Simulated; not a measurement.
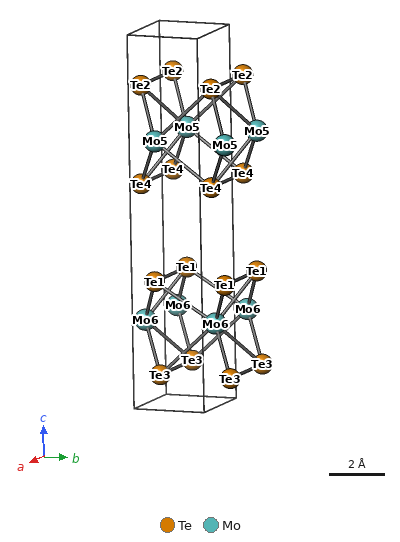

Figure 1. The structure (ball-and-stick view of the cell of the calculation, set on other vectors, repeated 2 × 2 × 1, seen slightly off an axis; atoms are numbered from 1 in the order of the input). An atom can appear more than once, as a periodic image.

# MoTe2: a changed input and its effect

System: MoTe2 (P1, 6 atoms in the cell).
Method of run 1: DFT PBE, scalar-relativistic, plane waves, PAW, no spin polarisation.

The structure derives from an entry of the Crystallography Open Database. Text and figures count atoms from 1; the logs count them from 0 in places.

### The input, run 1
```yaml
crystal:
  lattice:
    - [3.745348119, 0.2963742273, 0.1179755129]
    - [-1.6160064497, 2.6086621989, 0.0809305004]
    - [0.4685756192, 0.6416993034, 14.01492658]
  atoms:
    - { symbol: Te, position: [0.3591791556, 0.6849175415, 0.6270514896] }
    - { symbol: Te, position: [0.6577737268, 0.3130065819, 0.1175084278] }
    - { symbol: Te, position: [0.3150522708, 0.6669376269, 0.876764931] }
    - { symbol: Te, position: [0.6726743079, 0.3179941032, 0.3808593814] }
    - { symbol: Mo, position: [0.3291318629, 0.6708806551, 0.2521278904] }
    - { symbol: Mo, position: [0.6661886759, 0.3462634915, 0.7456878798] }
basis:
  ecutwfc: 420
kpoints:
  mp_grid: { grid: [12, 12, 2] }
hamiltonian:
  xc: pbe
scf:
  occupations: { method: gaussian, width: 0.05 }
output:
  forces: true
  stress: true
  eigenvalues: true
```

Launched with:
```bash
dft run input.yaml --threads 2 --pin off --max-ram 5120MiB --backend cpu --events-out ev --progress --plain --runs-dir out
```

Hardware: 2 threads of Arm Neoverse N1, 24 GiB of memory available, shared host.

### Output, shortened to warnings, some set-up lines, iterations and results (run 1)
```
Basis set: ecut = 420 eV, 2781 PW (Γ), exchange–correlation on 54×48×192 points (8 copies of the dense FFT grid, shifted against one another)
Symmetry: 1 space group operations
k-points: 148 of 288 (time reversal used)
Initial density: superposition of atomic densities (neutral atoms: chi_scale 0, normalization atom), corrected by the library's trained network
[...]
SCF iter   1: F=—  HF=-37830.787936 eV  |F-HF|=—  |Δ(HF+E_count)|=         —  Δρ=8.26e-3  dr2=9.76e-2  ethr=1.77e-3  ⟨swp⟩=7.4  Hψ=32668  notcnv=0  defer=52
SCF iter   2: F=—  HF=-37830.806392 eV  |F-HF|=—  |Δ(HF+E_count)|=   1.85e-2  Δρ=5.19e-3  dr2=2.46e-1  ethr=1.06e-4  ⟨swp⟩=3.0  Hψ=17392  notcnv=0  defer=399
SCF iter   3: F=—  HF=-37830.785602 eV  |F-HF|=—  |Δ(HF+E_count)|=   2.08e-2  Δρ=1.85e-3  dr2=3.88e-2  ethr=1.06e-4  ⟨swp⟩=2.9  Hψ=11276  notcnv=0  defer=399
SCF iter   4: F=—  HF=-37830.781948 eV  |F-HF|=—  |Δ(HF+E_count)|=   3.65e-3  Δρ=3.86e-4  dr2=7.98e-4  ethr=4.22e-5  ⟨swp⟩=2.0  Hψ=9684  notcnv=0  defer=399
SCF iter   5: F=—  HF=-37830.781852 eV  |F-HF|=—  |Δ(HF+E_count)|=   9.59e-5  Δρ=1.29e-4  dr2=4.61e-5  ethr=8.68e-7  ⟨swp⟩=2.0  Hψ=10291  notcnv=0  defer=399
SCF iter   6: F=—  HF=-37830.781841 eV  |F-HF|=—  |Δ(HF+E_count)|=   1.17e-5  Δρ=2.84e-5  dr2=2.72e-6  ethr=5.01e-8  ⟨swp⟩=2.0  Hψ=10494  notcnv=0  defer=399
SCF iter   7: F=—  HF=-37830.781841 eV  |F-HF|=—  |Δ(HF+E_count)|=   4.13e-7  Δρ=9.63e-6  dr2=3.06e-7  ethr=2.96e-9  ⟨swp⟩=2.2  Hψ=10284  notcnv=0  defer=399
SCF iter   8: F=-37830.781841 eV  HF=-37830.781841 eV  |F-HF|=4.08e-8  |Δ(HF+E_count)|=   2.21e-8  Δρ=2.55e-6  dr2=4.70e-8  ethr=1.09e-10  ⟨swp⟩=11.3  Hψ=35737  notcnv=0
SCF 1 converged in 8 iterations: F = -37830.781841 eV  dr2 = 4.70e-8
SCF converged after 8 iterations
Free energy (F): -37830.781841 eV
Harris-Foulkes:  -37830.781841 eV  (|F-HF|=4.08e-8)
Internal energy: -37830.779376 eV  (E = F + TS)
E sigma→0 (E₀):  -37830.780609 eV
Entropy (-TS):   -0.002465 eV (-0.411 meV/atom)
Fermi energy:    14.019568 eV
--- Per-component energies (eV) ---
  E_band       = -1073.909275
  E_kinetic    = 1623.602457
  E_local      = -7422.179951  (includes V_loc(G=0)·N_el)
  E_nonlocal   = -949.881695
  E_hartree    = 4184.825412
  E_xc         = -870.577184
  E_vxc        = -883.384726  (∫ρ·V_xc dr)
  E_paw        = -25055.171029  (= ΣΔE_a)
  E_vpaw       = -1811.712421  (= ΣTr[D̂ρ^β])
  E_aug_tail   = -0.000647  (compensation charges beyond the density's cutoff)
  E_ewald      = -9341.396739
  E_smearing   = -0.002465  (= −TS)
  E_closure    = 0.000000  (closes the sum)
  Σ components = -37830.781841   (vs F -37830.781841, Δ=0.00e0)
--- Forces (eV/Å), atoms counted from 1 ---
  atom   1  Te    -1.01214158     0.04064069    -2.24265293
  atom   2  Te     0.42558516     2.19989307    -1.19688287
  atom   3  Te    -0.61474750    -1.62624443     1.26832639
  atom   4  Te    -0.51735059    -0.04738743     0.12888025
  atom   5  Mo     0.07942292    -2.09005070     1.00862721
  atom   6  Mo     1.63921695     1.52313173     1.03368916
  max |Σ_I F_I| component: 1.71e-5 eV/Å
--- Stress (GPa, compression-positive) ---
        5.803310     -12.031221      -2.531274
      -12.031221      24.811313      -8.568273
       -2.531274      -8.568272      11.914465
  P = ⅓ Tr σ = 14.1764 GPa (141.764 kbar)
```

For run 2 the input was changed thus:
```diff
-    - [3.745348119, 0.2963742273, 0.1179755129]
-    - [-1.6160064497, 2.6086621989, 0.0809305004]
-    - [0.4685756192, 0.6416993034, 14.01492658]
+    - [3.4691445234, 0.0496045502, -0.0035580712]
+    - [-1.6916134611, 2.9095428499, 0.1403474653]
+    - [-0.0141319616, 0.6355086664, 14.3568824643]
-    - { symbol: Te, position: [0.3591791556, 0.6849175415, 0.6270514896] }
-    - { symbol: Te, position: [0.6577737268, 0.3130065819, 0.1175084278] }
-    - { symbol: Te, position: [0.3150522708, 0.6669376269, 0.876764931] }
-    - { symbol: Te, position: [0.6726743079, 0.3179941032, 0.3808593814] }
-    - { symbol: Mo, position: [0.3291318629, 0.6708806551, 0.2521278904] }
-    - { symbol: Mo, position: [0.6661886759, 0.3462634915, 0.7456878798] }
+    - { symbol: Te, position: [0.3547496343, 0.6246115716, 0.616130689] }
+    - { symbol: Te, position: [0.6522661289, 0.3237307274, 0.1217836596] }
+    - { symbol: Te, position: [0.2972720997, 0.6759280063, 0.8722188852] }
+    - { symbol: Te, position: [0.6882158201, 0.2967736587, 0.3802743728] }
+    - { symbol: Mo, position: [0.3451149873, 0.715444895, 0.2518697659] }
+    - { symbol: Mo, position: [0.6623813297, 0.363511141, 0.7577226276] }
```

Predict how the results change.

With the same functional and potentials, run 2 lies 151.9 meV per atom lower. The pressure goes from 14.18 to 9.39 GPa. The largest force goes from 2.540 to 3.558 eV/Å. The volume per atom goes from 23.87 to 24.30 Å³. The SCF takes 10 iterations against 8. The plane waves at Γ go from 2781 to 2851.

### Output, shortened to warnings, some set-up lines, iterations and results (run 2)
```
Basis set: ecut = 420 eV, 2851 PW (Γ), exchange–correlation on 48×48×200 points (8 copies of the dense FFT grid, shifted against one another)
Symmetry: 1 space group operations
k-points: 148 of 288 (time reversal used)
Initial density: superposition of atomic densities (neutral atoms: chi_scale 0, normalization atom), corrected by the library's trained network
[...]
SCF iter   1: F=—  HF=-37831.698311 eV  |F-HF|=—  |Δ(HF+E_count)|=         —  Δρ=5.96e-3  dr2=1.47e-1  ethr=1.77e-3  ⟨swp⟩=7.7  Hψ=32724  notcnv=0  defer=20
SCF iter   2: F=—  HF=-37831.889399 eV  |F-HF|=—  |Δ(HF+E_count)|=   1.91e-1  Δρ=1.05e-2  dr2=2.54e0  ethr=1.59e-4  ⟨swp⟩=3.3  Hψ=18449  notcnv=0  defer=355
SCF iter   3: F=—  HF=-37831.700231 eV  |F-HF|=—  |Δ(HF+E_count)|=   1.89e-1  Δρ=2.10e-3  dr2=8.52e-2  ethr=1.59e-4  ⟨swp⟩=4.0  Hψ=14862  notcnv=0  defer=355
SCF iter   4: F=—  HF=-37831.696423 eV  |F-HF|=—  |Δ(HF+E_count)|=   3.81e-3  Δρ=1.83e-3  dr2=2.77e-2  ethr=9.26e-5  ⟨swp⟩=2.3  Hψ=10533  notcnv=0  defer=219
SCF iter   5: F=—  HF=-37831.693360 eV  |F-HF|=—  |Δ(HF+E_count)|=   3.06e-3  Δρ=5.29e-4  dr2=6.35e-4  ethr=3.01e-5  ⟨swp⟩=1.9  Hψ=9552  notcnv=0  defer=219
SCF iter   6: F=—  HF=-37831.693292 eV  |F-HF|=—  |Δ(HF+E_count)|=   6.74e-5  Δρ=1.40e-4  dr2=3.28e-5  ethr=6.90e-7  ⟨swp⟩=2.0  Hψ=10118  notcnv=0  defer=72
SCF iter   7: F=—  HF=-37831.693293 eV  |F-HF|=—  |Δ(HF+E_count)|=   6.29e-7  Δρ=5.96e-5  dr2=1.32e-5  ethr=3.57e-8  ⟨swp⟩=2.0  Hψ=10386  notcnv=0  defer=72
SCF iter   8: F=—  HF=-37831.693292 eV  |F-HF|=—  |Δ(HF+E_count)|=   7.39e-7  Δρ=2.14e-5  dr2=6.91e-7  ethr=1.44e-8  ⟨swp⟩=2.0  Hψ=9240  notcnv=0  defer=72
SCF iter   9: F=—  HF=-37831.693292 eV  |F-HF|=—  |Δ(HF+E_count)|=   2.91e-7  Δρ=9.20e-6  dr2=2.46e-7  ethr=7.51e-10  ⟨swp⟩=2.0  Hψ=10260  notcnv=0  defer=72
SCF iter  10: F=-37831.693292 eV  HF=-37831.693292 eV  |F-HF|=8.72e-9  |Δ(HF+E_count)|=   9.84e-9  Δρ=4.02e-6  dr2=2.85e-8  ethr=1.09e-10  ⟨swp⟩=7.3  Hψ=29806  notcnv=0
SCF 1 converged in 10 iterations: F = -37831.693292 eV  dr2 = 2.85e-8
SCF converged after 10 iterations
Free energy (F): -37831.693292 eV
Harris-Foulkes:  -37831.693292 eV  (|F-HF|=8.72e-9)
Internal energy: -37831.692938 eV  (E = F + TS)
E sigma→0 (E₀):  -37831.693115 eV
Entropy (-TS):   -0.000354 eV (-0.059 meV/atom)
Fermi energy:    13.463538 eV
--- Per-component energies (eV) ---
  E_band       = -1104.053107
  E_kinetic    = 1617.298914
  E_local      = -7464.826418  (includes V_loc(G=0)·N_el)
  E_nonlocal   = -951.239352
  E_hartree    = 4193.181018
  E_xc         = -868.546845
  E_vxc        = -880.660878  (∫ρ·V_xc dr)
  E_paw        = -25054.552332  (= ΣΔE_a)
  E_vpaw       = -1810.990193  (= ΣTr[D̂ρ^β])
  E_aug_tail   = -0.000634  (compensation charges beyond the density's cutoff)
  E_ewald      = -9303.007289
  E_smearing   = -0.000354  (= −TS)
  E_closure    = 0.000000  (closes the sum)
  Σ components = -37831.693292   (vs F -37831.693292, Δ=0.00e0)
--- Forces (eV/Å), atoms counted from 1 ---
  atom   1  Te    -1.31148984     1.15983093     0.32586319
  atom   2  Te    -0.12226889     2.78095244    -1.10332127
  atom   3  Te     0.46536493    -1.15272827     3.11647855
  atom   4  Te    -0.98136738     0.60211491     0.40382464
  atom   5  Mo     1.08604911    -3.32503912     0.65076666
  atom   6  Mo     0.86370402    -0.06512942    -3.39362244
  max |Σ_I F_I| component: 1.07e-5 eV/Å
--- Stress (GPa, compression-positive) ---
        5.567415      -0.374972       1.942029
       -0.374972      13.112882      -9.770089
        1.942029      -9.770089       9.488847
  P = ⅓ Tr σ = 9.3897 GPa (93.897 kbar)
```

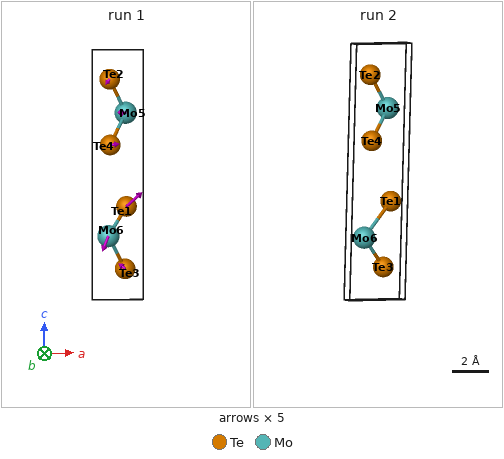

Figure 2. The two input geometries at one scale (ball-and-stick view of the cell of the calculation, set on other vectors, along the b axis). The pink arrows on the first give the shifts of the atoms relative to the cell, with their mean removed, magnified 5 times. The atom that moves furthest relative to the cell is Te1 (0.26 Å). By element the largest moves are Te 0.26 Å, Mo 0.19 Å. (The mean shift of all atoms is removed.) Cell: a 3.070 → 3.368 Å (+9.7 %), b 3.607 → 3.455 Å (−4.2 %), c 14.037 → 14.371 Å (+2.4 %), α 83.6° → 85.6°, β 87.3° → 85.4°, γ 68.0° → 61.1°. Volume +1.8 %. Among the contacts that change: Te1–Mo6 2.583 → 3.111 Å, Te3–Mo6 2.982 → 2.582 Å, Te1–Te1 3.070 → 3.368 Å, Te2–Mo5 3.076 → 2.879 Å.

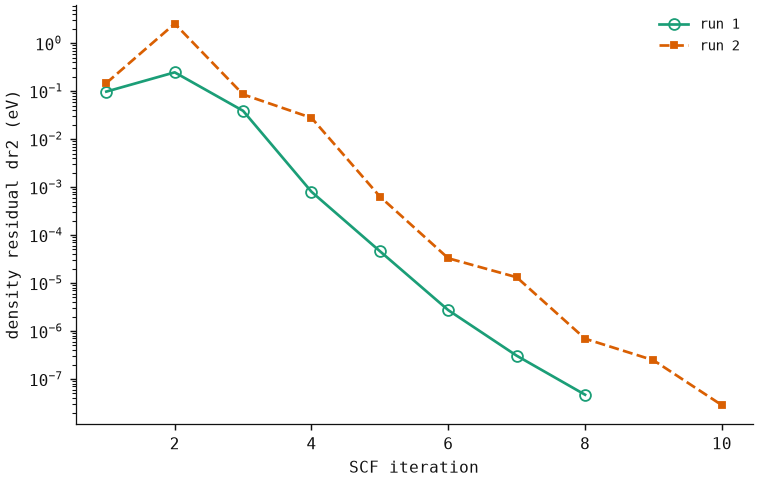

Figure 3. Convergence of the two runs: density residual dr2 against the SCF iteration. Run 1 takes 8 iterations in all, and run 2 takes 10.

### The two runs side by side

| quantity | run 1 | run 2 |
| --- | --- | --- |
| outcome | converged | converged |
| free energy per atom (eV) | −6305.1303 | −6305.2822 |
| energy per atom, smearing taken to zero (eV) | −6305.1301 | −6305.2822 |
| gap on the mesh (eV) | 0.00 | 0.00 |
| pressure (GPa) | 14.18 | 9.39 |
| volume per atom (Å³) | 23.87 | 24.30 |
| largest force (eV/Å) | 2.540 | 3.558 |
| SCF iterations | 8 | 10 |
| irreducible k-points | 148 | 148 |
| plane waves at Γ | 2781 | 2851 |
| wall time (shared host) | 91 s | 1.8 min |
